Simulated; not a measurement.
# CH$_{3}$BSi$_{2}$: geometry relaxation

The run: geometry relaxation of CH$_{3}$BSi$_{2}$. Method and program: RKS PBE-D4/def2-SVP.

Figures and captions count atoms from 1; the log counts them from 0 in places.

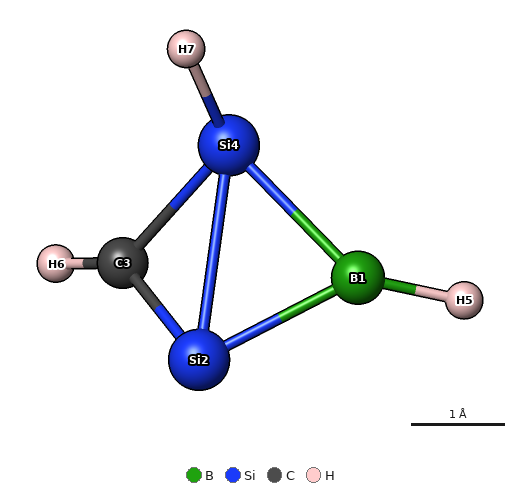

*The input geometry (ball-and-stick view, seen at a tilt; atoms are numbered from 1 in the order of the input).*

Bond lengths as drawn: B–H 1.19 Å, B–Si 1.93 to 2.04 Å, C–H 1.06 Å, C–Si 1.76 to 1.89 Å, H–Si 1.48 Å and Si–Si 2.37 Å.

### The input
```yaml
crystal:
  periodic: [false, false, false]
  atoms:
    - {symbol: B, position_ang: [-0.318583, -0.211044, -1.233361]}
    - {symbol: Si, position_ang: [-0.116221, -1.772807, -0.110130]}
    - {symbol: C, position_ang: [-0.326276, -1.030298, 1.475252]}
    - {symbol: Si, position_ang: [0.450641, 0.427732, 0.548638]}
    - {symbol: H, position_ang: [-0.989831, 0.168717, -2.134876]}
    - {symbol: H, position_ang: [-0.701823, -1.215323, 2.449074]}
    - {symbol: H, position_ang: [1.845202, 0.887449, 0.754938]}
basis:
  gaussian: {orbitals: def2-SVP}
hamiltonian: {xc: pbe, dispersion: d4}
relax: {f_tol: 0.03, max_steps: 250}
```

Hardware: 2 threads of Arm Neoverse V1, 23 GiB of memory available, shared host.

Launch command:
```bash
dft run in.yaml --threads 2 --pin off --events-out ev --progress --plain --max-ram 4352MiB
```

### The program's output
```
Functional definition: PBE
  name "PBE"
  cite "Perdew, Burke & Ernzerhof, Phys. Rev. Lett. 77, 3865 (1996) doi:10.1103/PhysRevLett.77.3865"
  parent pbe
  parameter kappa = 0.804
  parameter beta = 0.06672455060314922
  exchange = pbe_x(kappa = kappa, mu = beta*pi^2/3)
  correlation = pbe_c(beta = beta)
878 factors; their error is unknown
mean field evaluation 1: about -17474.6815 eV, gradient 7.6e1 eV
mean field evaluation 2: about -17413.6305 eV, gradient 1.4e2 eV
mean field evaluation 4: about -17482.5240 eV, gradient 6.0e1 eV
mean field evaluation 8: about -17496.4149 eV, gradient 5.8e-1 eV
mean field evaluation 16: about -17496.3440 eV, gradient 6.8e-4 eV
mean field -17496.34401209 eV, -642.9787829963 hartree, gradient 1.1e-5 eV, S^2 0.000000; 1 other end points of the search recorded, 0 dependent functions left out
the calculation of the forces begins
reference -17496.34404615 eV, -642.9787842482 hartree; 21, 21 occupied and 58, 58 virtual orbitals, 878 factors
relax step   1: F+E_penalty+E_count = -17496.54058876 eV  Δ(F+E_penalty+E_count) = +0.000e0 eV  max|allowed force component| = 4.277e0 eV/Å  Δτ_max = 0.0000 Å  (47 SCF iters, accepted)
these checks for a lower state are left out or cut short: starts, cluster_reference, orbital_swaps, neighbouring_geometries, increment
878 factors; their error is unknown
mean field evaluation 32: about -17497.0428 eV, gradient 1.2e-5 eV
mean field -17497.04275126 eV, -643.0044611874 hartree, gradient 1.2e-5 eV, S^2 0.000000; 0 other end points of the search recorded, 0 dependent functions left out
the calculation of the forces begins
reference -17497.04278560 eV, -643.0044624491 hartree; 21, 21 occupied and 58, 58 virtual orbitals, 878 factors
relax step   2: F+E_penalty+E_count = -17497.24190841 eV  Δ(F+E_penalty+E_count) = -7.013e-1 eV  max|allowed force component| = 1.189e0 eV/Å  Δτ_max = 0.1689 Å  (38 SCF iters, accepted)
these checks for a lower state are left out or cut short: starts, cluster_reference, orbital_swaps, neighbouring_geometries, increment
878 factors; their error is unknown
mean field -17497.07878665 eV, -643.0057854633 hartree, gradient 1.4e-5 eV, S^2 0.000000; 0 other end points of the search recorded, 0 dependent functions left out
the calculation of the forces begins
reference -17497.07882048 eV, -643.0057867065 hartree; 21, 21 occupied and 58, 58 virtual orbitals, 878 factors
relax step   3: F+E_penalty+E_count = -17497.27902249 eV  Δ(F+E_penalty+E_count) = -3.711e-2 eV  max|allowed force component| = 1.464e0 eV/Å  Δτ_max = 0.1949 Å  (38 SCF iters, accepted)
these checks for a lower state are left out or cut short: starts, cluster_reference, orbital_swaps, neighbouring_geometries, increment
878 factors; their error is unknown
mean field -17497.18623826 eV, -643.0097342373 hartree, gradient 1.2e-5 eV, S^2 0.000000; 0 other end points of the search recorded, 0 dependent functions left out
the calculation of the forces begins
reference -17497.18627174 eV, -643.0097354674 hartree; 21, 21 occupied and 58, 58 virtual orbitals, 878 factors
relax step   4: F+E_penalty+E_count = -17497.38740008 eV  Δ(F+E_penalty+E_count) = -1.084e-1 eV  max|allowed force component| = 7.372e-1 eV/Å  Δτ_max = 0.2000 Å  (39 SCF iters, accepted)
these checks for a lower state are left out or cut short: starts, cluster_reference, orbital_swaps, neighbouring_geometries, increment
878 factors; their error is unknown
mean field -17497.21907024 eV, -643.0109407902 hartree, gradient 1.1e-5 eV, S^2 0.000000; 0 other end points of the search recorded, 0 dependent functions left out
the calculation of the forces begins
reference -17497.21910367 eV, -643.0109420186 hartree; 21, 21 occupied and 58, 58 virtual orbitals, 878 factors
relax step   5: F+E_penalty+E_count = -17497.42068107 eV  Δ(F+E_penalty+E_count) = -3.328e-2 eV  max|allowed force component| = 2.276e-1 eV/Å  Δτ_max = 0.0411 Å  (31 SCF iters, accepted)
these checks for a lower state are left out or cut short: starts, cluster_reference, orbital_swaps, neighbouring_geometries, increment
878 factors; their error is unknown
mean field -17497.23099702 eV, -643.0113790914 hartree, gradient 2.6e-5 eV, S^2 0.000000; 0 other end points of the search recorded, 0 dependent functions left out
the calculation of the forces begins
reference -17497.23103062 eV, -643.0113803262 hartree; 21, 21 occupied and 58, 58 virtual orbitals, 878 factors
relax step   6: F+E_penalty+E_count = -17497.43217552 eV  Δ(F+E_penalty+E_count) = -1.149e-2 eV  max|allowed force component| = 1.702e-1 eV/Å  Δτ_max = 0.0794 Å  (30 SCF iters, accepted)
these checks for a lower state are left out or cut short: starts, cluster_reference, orbital_swaps, neighbouring_geometries, increment
878 factors; their error is unknown
mean field evaluation 64: about -17497.3027 eV, gradient 8.2e-1 eV
mean field -17497.23271069 eV, -643.0114420675 hartree, gradient 1.0e-5 eV, S^2 0.000000; 0 other end points of the search recorded, 0 dependent functions left out
the calculation of the forces begins
reference -17497.23274427 eV, -643.0114433017 hartree; 21, 21 occupied and 58, 58 virtual orbitals, 878 factors
relax step   7: F+E_penalty+E_count = -17497.43427066 eV  Δ(F+E_penalty+E_count) = -2.095e-3 eV  max|allowed force component| = 3.626e-2 eV/Å  Δτ_max = 0.0157 Å  (33 SCF iters, accepted)
these checks for a lower state are left out or cut short: starts, cluster_reference, orbital_swaps, neighbouring_geometries, increment
878 factors; their error is unknown
mean field -17497.23287791 eV, -643.0114482128 hartree, gradient 1.0e-5 eV, S^2 0.000000; 0 other end points of the search recorded, 0 dependent functions left out
the calculation of the forces begins
reference -17497.23291150 eV, -643.0114494471 hartree; 21, 21 occupied and 58, 58 virtual orbitals, 878 factors
relax step   8: F+E_penalty+E_count = -17497.43448290 eV  Δ(F+E_penalty+E_count) = -2.122e-4 eV  max|allowed force component| = 2.733e-2 eV/Å  Δτ_max = 0.0115 Å  (33 SCF iters, accepted)
878 factors; their error is unknown
mean field evaluation 96: about -17497.2329 eV, gradient 1.3e-4 eV
```

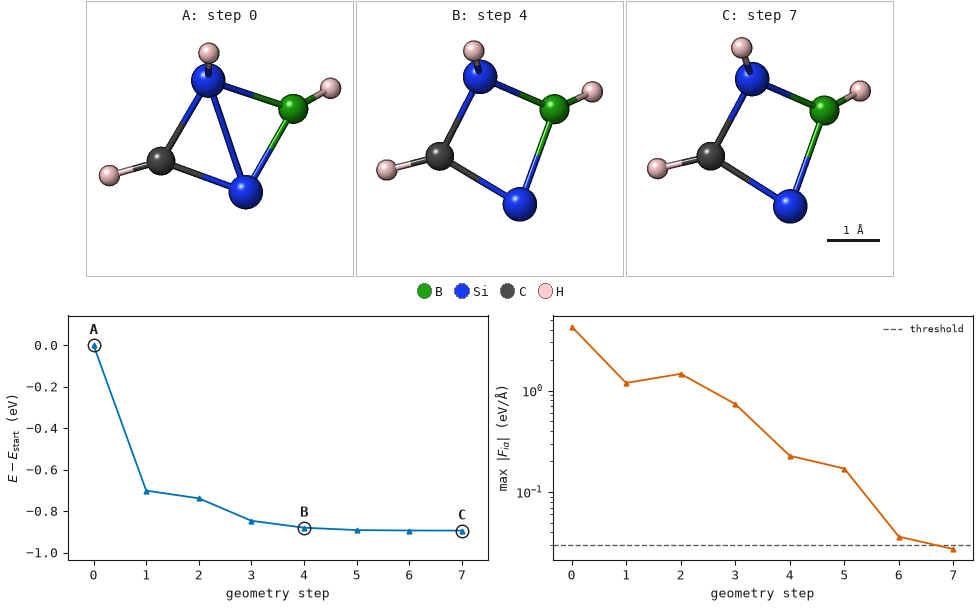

*Frames of the relaxation (ball-and-stick view, seen at a tilt) above the curves, on which the letters mark them (the first geometry is step 0 here and step 1 in the log).*

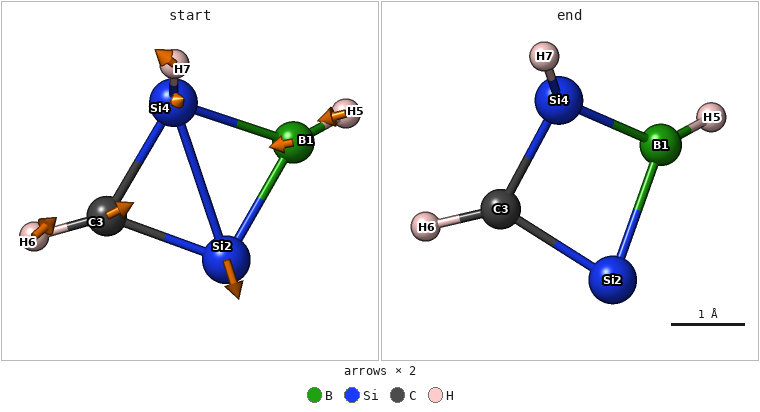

*Before (left) and after (right) the relaxation, at one scale (ball-and-stick view, seen at a tilt). The orange arrows give the displacements, magnified 2 times.*

Over 7 geometry steps the energy falls by 0.894 eV. The largest force component goes from 4.3 to 0.027 eV/Å. The largest move after the best rigid fit is that of Si2, 0.29 Å. Largest moves by element: Si 0.29 Å, H 0.24 Å, C 0.21 Å, B 0.18 Å. Among the contacts that change: Si2–Si4 2.366 → 2.679 Å, B1–Si4 2.043 → 1.916 Å, B1–Si2 1.934 → 2.041 Å, C3–Si4 1.894 → 1.816 Å. Among the angles that change: B1–Si2–C3 99.8° → 78.0°, B1–Si4–H7 124.9° → 140.1°, Si2–C3–Si4 80.5° → 94.4°. (Atoms are counted from 1 in the order of the input.)

```
mean field -17497.23287791 eV, -643.0114482128 hartree, gradient 1.0e-5 eV, S^2 0.000000; 1 other end points of the search recorded, 0 dependent functions left out
the calculation of the forces begins
reference -17497.23291150 eV, -643.0114494471 hartree; 21, 21 occupied and 58, 58 virtual orbitals, 878 factors
Total energy: -17497.43451649 eV, -643.0188582940 hartree
Atom 0 at    -0.345062    -0.229065    -1.058670 Å, force     0.004856    -0.021680     0.014533 eV/Å
Atom 1 at    -0.125342    -2.057487    -0.177836 Å, force    -0.005869     0.011728     0.000808 eV/Å
Atom 2 at    -0.293510    -0.951531     1.278148 Å, force     0.005347     0.008189    -0.027330 eV/Å
Atom 3 at     0.559704     0.444992     0.490168 Å, force     0.011071     0.015973    -0.001826 eV/Å
Atom 4 at    -1.085135     0.137729    -1.942786 Å, force     0.001476     0.002273     0.005235 eV/Å
Atom 5 at    -0.777862    -1.088124     2.260577 Å, force    -0.005129    -0.009771     0.010961 eV/Å
Atom 6 at     1.910316     0.997912     0.899934 Å, force    -0.011751    -0.006712    -0.002382 eV/Å
Dipole moment:     0.057384     0.214733     0.174333 e Å
```

### Trajectory as extended XYZ (Å, eV, eV/Å), 8 frames, from step=1 to step=8
```
7
Properties=species:S:1:pos:R:3:forces:R:3 step=1 energy=-17496.54059
B    -0.3186   -0.2110   -1.2334    0.3854   1.3193   2.1468
Si   -0.1162   -1.7728   -0.1101   -0.4399  -4.2770  -0.6070
C    -0.3263   -1.0303    1.4753    1.1526   2.0443  -2.4787
Si    0.4506    0.4277    0.5486   -1.4055   1.2747   0.0056
H    -0.9898    0.1687   -2.1349    0.0015   0.0534  -0.5570
H    -0.7018   -1.2153    2.4491   -0.4083  -0.3432   1.3588
H     1.8452    0.8874    0.7549    0.7143  -0.0715   0.1316
7
Properties=species:S:1:pos:R:3:forces:R:3 step=2 energy=-17497.24191
B    -0.4049   -0.1906   -1.0915   -0.1126   0.8844  -0.9598
Si   -0.1737   -1.9069   -0.1294   -0.0794  -1.1892  -0.2392
C    -0.3764   -0.9700    1.3751    0.5084   0.5030   0.8995
Si    0.3529    0.5290    0.5573   -0.1018  -0.2602   0.0582
H    -0.8476    0.1672   -2.1893    0.0486  -0.1961   0.6097
H    -0.5332   -1.2074    2.4542   -0.2803   0.0924  -0.4543
H     1.8259    0.8332    0.7732    0.0171   0.1657   0.0859
7
Properties=species:S:1:pos:R:3:forces:R:3 step=3 energy=-17497.27902
B    -0.3721   -0.1961   -1.0953    0.0410   0.3925  -0.1400
Si   -0.1903   -1.9763   -0.1483    0.1527  -0.4429  -0.1736
C    -0.2226   -1.0052    1.3755   -1.3424   0.2707   1.4642
Si    0.4146    0.5131    0.5431    0.3076  -0.2740  -0.1368
H    -0.9339    0.1724   -2.1192    0.0065  -0.1595   0.3629
H    -0.7200   -1.1714    2.4122    0.9284   0.1108  -1.3962
H     1.8675    0.9179    0.7817   -0.0939   0.1024   0.0195
7
Properties=species:S:1:pos:R:3:forces:R:3 step=4 energy=-17497.38740
B    -0.3237   -0.1952   -1.0861   -0.3639   0.1729  -0.0852
Si   -0.0882   -1.9955   -0.1628    0.0122  -0.1856  -0.0824
C    -0.2831   -0.9581    1.3163   -0.4588   0.1009   0.6351
Si    0.4900    0.5100    0.5260    0.1014  -0.2298  -0.0839
H    -1.0858    0.1163   -2.0019    0.3550  -0.0888   0.3305
H    -0.7901   -1.1313    2.3128    0.4433   0.1336  -0.7372
H     1.9239    0.9081    0.8453   -0.0893   0.0969   0.0231
7
Properties=species:S:1:pos:R:3:forces:R:3 step=5 energy=-17497.42068
B    -0.3463   -0.2030   -1.0632   -0.1190   0.0566  -0.1060
Si   -0.0893   -2.0189   -0.1653   -0.0328  -0.0156  -0.0505
C    -0.2984   -0.9520    1.2992    0.0571   0.1369  -0.0930
Si    0.5133    0.4928    0.5172    0.0221  -0.2056  -0.0566
H    -1.0838    0.1173   -1.9835    0.1716  -0.0397   0.2276
H    -0.7785   -1.1130    2.2778   -0.0180  -0.0013   0.0659
H     1.9261    0.9313    0.8673   -0.0810   0.0686   0.0125
7
Properties=species:S:1:pos:R:3:forces:R:3 step=6 energy=-17497.43218
B    -0.3410   -0.2285   -1.0692   -0.0534   0.0221  -0.0082
Si   -0.1439   -2.0475   -0.1757    0.0344  -0.1576  -0.0438
C    -0.2902   -0.9578    1.2870    0.0180   0.1702  -0.0406
Si    0.5506    0.4461    0.4851    0.0353  -0.0140   0.1573
H    -1.0738    0.1390   -1.9575   -0.0008   0.0092  -0.0231
H    -0.7607   -1.0946    2.2762   -0.0042  -0.0091  -0.0013
H     1.9021    0.9977    0.9037   -0.0293  -0.0208  -0.0402
7
Properties=species:S:1:pos:R:3:forces:R:3 step=7 energy=-17497.43427
B    -0.3459   -0.2275   -1.0613    0.0008  -0.0291   0.0034
Si   -0.1307   -2.0558   -0.1772   -0.0017   0.0133   0.0017
C    -0.2946   -0.9525    1.2807    0.0160   0.0204  -0.0228
Si    0.5548    0.4461    0.4900    0.0363   0.0097   0.0301
H    -1.0792    0.1385   -1.9509   -0.0061   0.0063   0.0022
H    -0.7694   -1.0910    2.2678   -0.0117  -0.0079  -0.0005
H     1.9082    0.9967    0.9003   -0.0336  -0.0128  -0.0142
7
Properties=species:S:1:pos:R:3:forces:R:3 step=8 energy=-17497.43448
B    -0.3451   -0.2291   -1.0587    0.0049  -0.0217   0.0145
Si   -0.1253   -2.0575   -0.1778   -0.0059   0.0117   0.0008
C    -0.2935   -0.9515    1.2781    0.0053   0.0082  -0.0273
Si    0.5597    0.4450    0.4902    0.0111   0.0160  -0.0018
H    -1.0851    0.1377   -1.9428    0.0015   0.0023   0.0052
H    -0.7779   -1.0881    2.2606   -0.0051  -0.0098   0.0110
H     1.9103    0.9979    0.8999   -0.0118  -0.0067  -0.0024
```

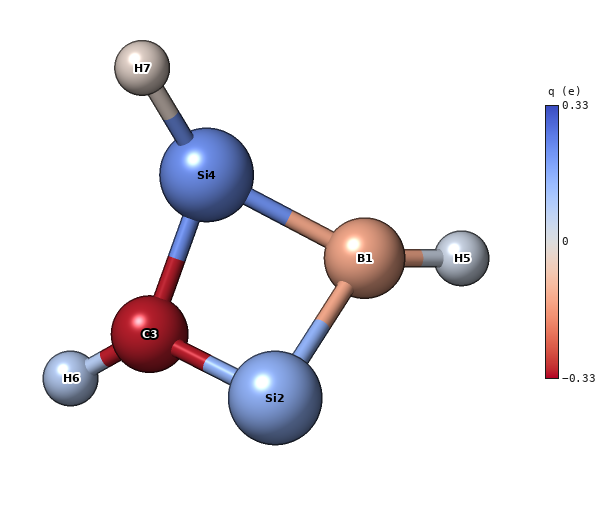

*Mulliken charges, as the colour of each atom (ball-and-stick view, seen at a tilt; atoms are numbered from 1 in the order of the input).*

By element: B −0.13, Si +0.15 to +0.21, C −0.31 and H −0.03 to +0.08 e.

### Key numbers

| quantity | value |
| --- | --- |
| outcome | converged |
| total energy | −17497.4345 eV |
| mean-field energy | −17497.2329 eV |
| dispersion energy | −0.2016 eV |
| SCF solution under orbital rotations | stable |
| largest force (length of the vector) at the end | 0.029 eV/Å |
| dipole moment | 1.36 D |
| wall time | 12 s (CPU time 23 s) |
| peak memory | 0.14 GiB |
